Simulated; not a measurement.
**The cluster Si4: one molecule under many settings**

Aim: run the cluster Si4 under a spread of inputs, and see what each costs and gives.

Method: the settings change from run to run; program: unnamed code, Gaussian basis.

1 further run of the same task is left out (set aside as unsound or not needed).

### 1 The relaxed structure

The structure was relaxed beforehand with r2SCAN-D4 in a triple-zeta def2 set.

4 atoms, charge 0, spin multiplicity 1.

Atoms are counted from 1 here; the program's logs count them from 0.

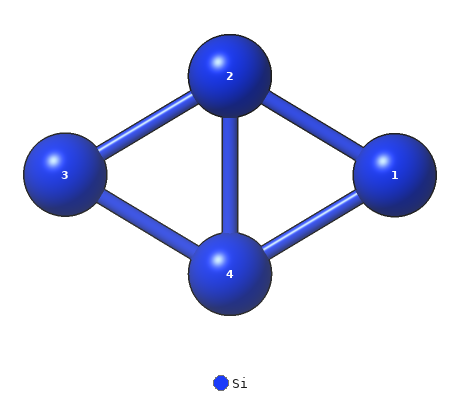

The structure; silicon blue; atoms are numbered from 1 in the order of the file.

### 2 rPW86-PBE/6-31++G**

This run has coordinates scaled by 0.92.

Input file in.yaml:

```yaml
crystal:
  periodic: [false, false, false]
  atoms:
    - {symbol: Si, position_ang: [0.835627, 1.619948, -0.034096]}
    - {symbol: Si, position_ang: [-0.834761, 0.442366, 0.559471]}
    - {symbol: Si, position_ang: [-0.840610, -1.617546, 0.024704]}
    - {symbol: Si, position_ang: [0.839744, -0.444768, -0.550080]}
basis:
  gaussian: {orbitals: "6-31++G**"}
hamiltonian: {xc: {name: rPW86-PBE}}
scf: {omitted_lower_state_checks: [starts]}
```

Started as:

```
dft run in.yaml --threads 2 --pin off --events-out ev --progress --plain --max-ram 4352MiB
```

Output:

```text
Functional definition: rPW86-PBE
  name "rPW86-PBE"
  cite "Murray, Lee & Langreth, J. Chem. Theory Comput. 5, 2754 (2009) doi:10.1021/ct900365q"
  cite "Perdew, Burke & Ernzerhof, Phys. Rev. Lett. 77, 3865 (1996) doi:10.1103/PhysRevLett.77.3865"
  parent pbe
  exchange = rpw86_x
  correlation = pbe_c
these checks for a lower state are left out or cut short: starts
900 factors; their error is unknown
mean field evaluation 1: about -31531.9247 eV, gradient 3.6e1 eV
mean field evaluation 2: about -31524.3100 eV, gradient 5.6e1 eV
mean field evaluation 4: about -31537.3391 eV, gradient 3.1e0 eV
mean field evaluation 8: about -31537.3777 eV, gradient 6.2e-2 eV
mean field evaluation 16: about -31537.3376 eV, gradient 2.2e-4 eV
mean field -31537.33762395 eV, -1158.9757809049 hartree, gradient 4.7e-5 eV, S^2 0.000000; 0 other end points of the search recorded, 0 dependent functions left out
reference -31537.33773405 eV, -1158.9757849510 hartree; 28, 28 occupied and 64, 64 virtual orbitals, 900 factors
Total energy: -31537.33773405 eV, -1158.9757849510 hartree
Checks for a lower state left out: starts
```

It took 4 s on 2 threads of Arm Neoverse V1, shared host.

### 3 r2SCAN50/cc-pVTZ-DK

Set apart from the defaults: multiplicity 3, atoms shaken by 0.03 Å, D3(BJ) with three-body dispersion.

Input file in.yaml:

```yaml
crystal:
  periodic: [false, false, false]
  atoms:
    - {symbol: Si, position_ang: [0.888059, 1.776691, -0.001635]}
    - {symbol: Si, position_ang: [-0.930662, 0.529472, 0.656975]}
    - {symbol: Si, position_ang: [-0.923838, -1.765874, 0.040231]}
    - {symbol: Si, position_ang: [0.951035, -0.470025, -0.643134]}
basis:
  gaussian: {orbitals: cc-pVTZ-DK}
magnetization: {spin_polarized: true, initial_magnetization: 2}
hamiltonian: {xc: {name: r2SCAN50}, dispersion: d3bjatm}
scf: {omitted_lower_state_checks: [starts]}
```

Launched as before.

Output:

```text
Functional definition: r2SCAN50
  name "r2SCAN50"
  cite "Bursch, Neugebauer, Ehlert & Grimme, J. Chem. Phys. 156, 134105 (2022) doi:10.1063/5.0086040"
  cite "Furness, Kaplan, Ning, Perdew & Sun, J. Phys. Chem. Lett. 11, 8208 (2020) doi:10.1021/acs.jpclett.0c02405"
  cite "Furness, Kaplan, Ning, Perdew & Sun, J. Phys. Chem. Lett. 11, 9248 (2020) doi:10.1021/acs.jpclett.0c03077"
  parent r2scan
  parameter a = 0.5
  parameter k0 = 0.174
  parameter k1 = 0.065
  parameter a1 = 4.9479
  exchange = (1 - a)*r2scan_x(k0 = k0, k1 = k1, a1 = a1) + a*exact_x
  correlation = r2scan_c
these checks for a lower state are left out or cut short: starts
1232 factors; their error is unknown
mean field evaluation 1: about -31568.4265 eV, gradient 1.1e1 eV
mean field evaluation 2: about -31568.6614 eV, gradient 1.1e1 eV
mean field evaluation 4: about -31569.6119 eV, gradient 2.0e0 eV
mean field evaluation 8: about -31569.6608 eV, gradient 8.2e-2 eV
mean field evaluation 16: about -31570.0015 eV, gradient 2.1e-3 eV
mean field evaluation 32: about -31570.0015 eV, gradient 4.4e-5 eV
mean field -31570.00153071 eV, -1160.1761573379 hartree, gradient 4.4e-5 eV, S^2 2.106790; 0 other end points of the search recorded, 0 dependent functions left out
reference -31570.00153738 eV, -1160.1761575830 hartree; 29, 27 occupied and 107, 109 virtual orbitals, 1232 factors
Total energy: -31570.09702368 eV, -1160.1796666399 hartree
Relativity: scalar
Checks for a lower state left out: starts
```

Wall time 33 s (2 threads of Arm Neoverse V1, shared host); peak memory 0.71 GiB.

⟨S²⟩ 2.107. The spin excess of 0.11 shows a contaminated determinant.

### 4 RPBE/def2-mTZVPP

Options: charge +1, multiplicity 2, a grid of angular degree 11, D4 dispersion.

Input file in.yaml:

```yaml
crystal:
  periodic: [false, false, false]
  atoms:
    - {symbol: Si, position_ang: [0.908290, 1.760813, -0.037061]}
    - {symbol: Si, position_ang: [-0.907349, 0.480832, 0.608121]}
    - {symbol: Si, position_ang: [-0.913707, -1.758202, 0.026852]}
    - {symbol: Si, position_ang: [0.912765, -0.483443, -0.597913]}
basis:
  gaussian: {orbitals: def2-mTZVPP, final_grid: {core_spheres: 5, valence_spheres: 4, degree: 11}}
total_charge: 1
magnetization: {spin_polarized: true, initial_magnetization: 1}
hamiltonian: {xc: {name: RPBE}, dispersion: d4}
scf: {omitted_lower_state_checks: [starts]}
```

Launched as before.

Output:

```text
Functional definition: RPBE
  name "RPBE"
  cite "Hammer, Hansen & Nørskov, Phys. Rev. B 59, 7413 (1999) doi:10.1103/PhysRevB.59.7413"
  cite "Perdew, Burke & Ernzerhof, Phys. Rev. Lett. 77, 3865 (1996) doi:10.1103/PhysRevLett.77.3865"
  parameter kappa = 0.804
  parameter beta = 0.06672455060314922
  exchange = rpbe_x(kappa = kappa, mu = beta*pi^2/3)
  correlation = pbe_c(beta = beta)
these checks for a lower state are left out or cut short: starts
976 factors; their error is unknown
mean field evaluation 1: about -31490.2385 eV, gradient 3.0e1 eV
mean field evaluation 2: about -31456.1247 eV, gradient 6.5e1 eV
mean field evaluation 4: about -31496.1678 eV, gradient 1.2e1 eV
mean field evaluation 8: about -31497.8625 eV, gradient 5.3e-1 eV
mean field evaluation 16: about -31497.8414 eV, gradient 7.5e-4 eV
mean field -31497.84136653 eV, -1157.5243202164 hartree, gradient 8.4e-6 eV, S^2 0.758168; 0 other end points of the search recorded, 0 dependent functions left out
reference -31497.84138551 eV, -1157.5243209136 hartree; 28, 27 occupied and 80, 81 virtual orbitals, 976 factors
Total energy: -31498.55519644 eV, -1157.5505529817 hartree
Checks for a lower state left out: starts
```

Run time: 2 s. Hardware: 2 threads of Arm Neoverse V1, shared host.

⟨S²⟩ 0.758.

### 5 HF/ANO-RCC-VTZP

Set apart from the defaults: atoms shaken by 0.03 Å, density fitting with cc-pVTZ-jkfit.

Input file in.yaml:

```yaml
crystal:
  periodic: [false, false, false]
  atoms:
    - {symbol: Si, position_ang: [0.931682, 1.720571, -0.084058]}
    - {symbol: Si, position_ang: [-0.950053, 0.487808, 0.605482]}
    - {symbol: Si, position_ang: [-0.936860, -1.745628, 0.038832]}
    - {symbol: Si, position_ang: [0.901322, -0.466032, -0.667072]}
basis:
  gaussian: {orbitals: ANO-RCC-VTZP, fitting: {mean_field: cc-pVTZ-jkfit}}
hamiltonian: {xc: {name: HF}}
scf: {omitted_lower_state_checks: [starts]}
```

Launched as before.

Output:

```text
Functional definition: HF
  name "HF"
  cite "Fock, Z. Phys. 61, 126 (1930) doi:10.1007/BF01340294"
  parent pbe
  exchange = exact_x
  correlation = 0
these checks for a lower state are left out or cut short: starts
484 factors; integrals over basis functions are off by at most 1.7e-1 eV
mean field evaluation 1: about -31512.0056 eV, gradient 1.3e1 eV
mean field evaluation 2: about -31512.7416 eV, gradient 5.4e0 eV
mean field evaluation 4: about -31512.9154 eV, gradient 4.1e-1 eV
mean field -31512.91666232 eV, -1158.0783271182 hartree, gradient 2.7e-5 eV, S^2 0.000000; 0 other end points of the search recorded, 0 dependent functions left out
reference -31512.91666232 eV, -1158.0783271182 hartree; 28, 28 occupied and 108, 108 virtual orbitals, 484 factors
Total energy: -31512.91666232 eV, -1158.0783271182 hartree
Relativity: scalar
Checks for a lower state left out: starts
```

Run time: 1.2 s. Hardware: 2 threads of Arm Neoverse V1, shared host.

### 6 PBE/STO-3G

Set apart from the defaults: D3(BJ) with three-body dispersion.

Input file in.yaml:

```yaml
crystal:
  periodic: [false, false, false]
  atoms:
    - {symbol: Si, position_ang: [0.908290, 1.760813, -0.037061]}
    - {symbol: Si, position_ang: [-0.907349, 0.480832, 0.608121]}
    - {symbol: Si, position_ang: [-0.913707, -1.758202, 0.026852]}
    - {symbol: Si, position_ang: [0.912765, -0.483443, -0.597913]}
basis:
  gaussian: {orbitals: STO-3G}
hamiltonian: {xc: {name: PBE}, dispersion: d3bjatm}
scf: {omitted_lower_state_checks: [starts]}
```

Launched as before.

Output:

```text
Functional definition: PBE
  name "PBE"
  cite "Perdew, Burke & Ernzerhof, Phys. Rev. Lett. 77, 3865 (1996) doi:10.1103/PhysRevLett.77.3865"
  parent pbe
  parameter kappa = 0.804
  parameter beta = 0.06672455060314922
  exchange = pbe_x(kappa = kappa, mu = beta*pi^2/3)
  correlation = pbe_c(beta = beta)
these checks for a lower state are left out or cut short: starts
389 factors; integrals over basis functions are off by at most 1.8e-5 eV
mean field evaluation 1: about -31123.2933 eV, gradient 8.5e0 eV
mean field evaluation 2: about -31123.5154 eV, gradient 4.9e0 eV
mean field evaluation 4: about -31123.6417 eV, gradient 1.8e-1 eV
mean field evaluation 8: about -31123.6267 eV, gradient 5.8e-2 eV
mean field -31123.62675226 eV, -1143.7721867936 hartree, gradient 1.2e-5 eV, S^2 0.000000; 0 other end points of the search recorded, 0 dependent functions left out
reference -31123.62677117 eV, -1143.7721874885 hartree; 28, 28 occupied and 8, 8 virtual orbitals, 389 factors
Total energy: -31123.85782017 eV, -1143.7806783827 hartree
Checks for a lower state left out: starts
```

It took 0.45 s on 2 threads of Arm Neoverse V1, shared host.

### 7 wPBEh/def2-SVP

Changes to in.yaml since step 6:

```diff
@@ -8,4 +8,4 @@
 basis:
-  gaussian: {orbitals: STO-3G}
-hamiltonian: {xc: {name: PBE}, dispersion: d3bjatm}
+  gaussian: {orbitals: def2-SVP}
+hamiltonian: {xc: {name: wPBEh}}
 scf: {omitted_lower_state_checks: [starts]}
```

Same command.

Output:

```text
Functional definition: wPBEh
  name "wPBEh"
  cite "Heyd, Scuseria & Ernzerhof, J. Chem. Phys. 118, 8207 (2003) doi:10.1063/1.1564060"
  cite "Krukau, Vydrov, Izmaylov & Scuseria, J. Chem. Phys. 125, 224106 (2006) doi:10.1063/1.2404663"
  cite "Heyd & Scuseria, J. Chem. Phys. 120, 7274 (2004) doi:10.1063/1.1668634"
  cite "Ernzerhof & Perdew, J. Chem. Phys. 109, 3313 (1998) doi:10.1063/1.476928"
  cite "Perdew, Burke & Ernzerhof, Phys. Rev. Lett. 77, 3865 (1996) doi:10.1103/PhysRevLett.77.3865"
  parent pbe
  parameter a = 0.25
  parameter omega = 0.11/bohr
  exchange = wpbe_x - a*pbe_x_sr(omega) + a*exact_x_sr(omega)
  correlation = pbe_c
these checks for a lower state are left out or cut short: starts
664 factors; integrals over basis functions are off by at most 1.0e-3 eV
89 factors; integrals over basis functions are off by at most 2.5e-7 eV
mean field evaluation 1: about -31485.4096 eV, gradient 1.6e1 eV
mean field evaluation 2: about -31484.8128 eV, gradient 2.0e1 eV
mean field evaluation 4: about -31486.4389 eV, gradient 5.9e-1 eV
mean field evaluation 8: about -31486.4374 eV, gradient 3.3e-2 eV
mean field -31486.43740127 eV, -1157.1052322227 hartree, gradient 3.4e-5 eV, S^2 0.000000; 0 other end points of the search recorded, 0 dependent functions left out
reference -31486.43743174 eV, -1157.1052333424 hartree; 28, 28 occupied and 44, 44 virtual orbitals, 664 factors
Total energy: -31486.43743174 eV, -1157.1052333424 hartree
Checks for a lower state left out: starts
```

Wall time 1.1 s (2 threads of Arm Neoverse V1, shared host).

### 8 RPBE/pcseg-2

Options: charge -1, multiplicity 2, D3(BJ) with three-body dispersion.

Changes to in.yaml since step 7:

```diff
@@ -8,4 +8,6 @@
 basis:
-  gaussian: {orbitals: def2-SVP}
-hamiltonian: {xc: {name: wPBEh}}
-scf: {omitted_lower_state_checks: [starts]}
+  gaussian: {orbitals: pcseg-2}
+total_charge: -1
+magnetization: {spin_polarized: true, initial_magnetization: 1}
+hamiltonian: {xc: {name: RPBE}, dispersion: d3bjatm}
+output: {forces: true}
```

Same command.

Output:

```text
Functional definition: RPBE
  name "RPBE"
  cite "Hammer, Hansen & Nørskov, Phys. Rev. B 59, 7413 (1999) doi:10.1103/PhysRevB.59.7413"
  cite "Perdew, Burke & Ernzerhof, Phys. Rev. Lett. 77, 3865 (1996) doi:10.1103/PhysRevLett.77.3865"
  parameter kappa = 0.804
  parameter beta = 0.06672455060314922
  exchange = rpbe_x(kappa = kappa, mu = beta*pi^2/3)
  correlation = pbe_c(beta = beta)
1032 factors; their error is unknown
mean field evaluation 1: about -31507.9182 eV, gradient 1.1e1 eV
mean field evaluation 2: about -31507.0610 eV, gradient 1.6e1 eV
mean field evaluation 4: about -31508.7675 eV, gradient 1.4e0 eV
mean field evaluation 8: about -31508.7289 eV, gradient 5.6e-2 eV
mean field evaluation 16: about -31508.7289 eV, gradient 4.0e-5 eV
mean field evaluation 32: about -31508.6735 eV, gradient 1.9e0 eV
mean field -31508.72894979 eV, -1157.9244315212 hartree, gradient 4.0e-5 eV, S^2 0.762565; 2 other end points of the search recorded, 0 dependent functions left out
the calculation of the forces begins
reference -31508.72898087 eV, -1157.9244326635 hartree; 29, 28 occupied and 107, 108 virtual orbitals, 1032 factors
Total energy: -31511.39689511 eV, -1158.0224767033 hartree
Atom 0 at     0.908290     1.760813    -0.037061 Å, force     0.049074     0.082239     0.008155 eV/Å
Atom 1 at    -0.907349     0.480832     0.608121 Å, force     0.370518    -0.196596    -0.258661 eV/Å
Atom 2 at    -0.913707    -1.758202     0.026852 Å, force    -0.038578    -0.087125     0.011211 eV/Å
Atom 3 at     0.912765    -0.483443    -0.597913 Å, force    -0.381014     0.201483     0.239296 eV/Å
Dipole moment:     0.001840    -0.000888     0.003495 e Å
```

Wall time 6.5 s (2 threads of Arm Neoverse V1, shared host).

Largest force 0.493 eV/Å, ⟨S²⟩ 0.763.

(Continued in part 2 of 2.)
